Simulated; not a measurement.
# The band structure of ZnH₂O₂

A single layer of ZnH₂O₂ with a hexagonal cell, 4.0 Å from its lowest to its highest nuclei, a = 3.237 Å in the plane. The plot shows bands calculated with the PBE functional (a plane-wave cutoff of 420 eV and 9 × 9 × 1 k-points). Zero is the top of the valence band.

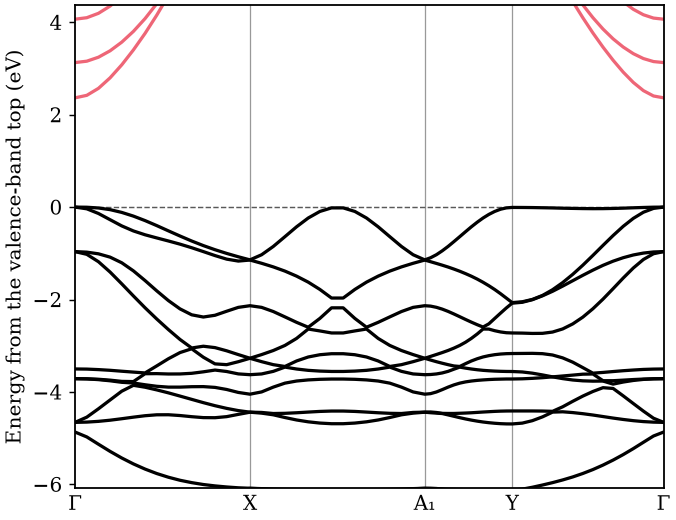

## Questions

1. Where on the path does the valence band peak?
2. Where is the bottom of the conduction band?
3. Is the gap on this path direct, and how large is it?

## Answers

1. At Γ. Another maximum, at Y, lies only 7 meV lower.
2. At Γ.
3. Direct, 2.37 eV.

Gaps from PBE tend to fall short of measured ones, often by a third or more.

Cost of the run (SCF and bands, PBE, ZnH2O2, 5 atoms, k-mesh 9×9×1, cutoff 420 eV): 2 s of wall time on 4 threads of Intel Xeon 6975P-C (Granite Rapids), shared host.
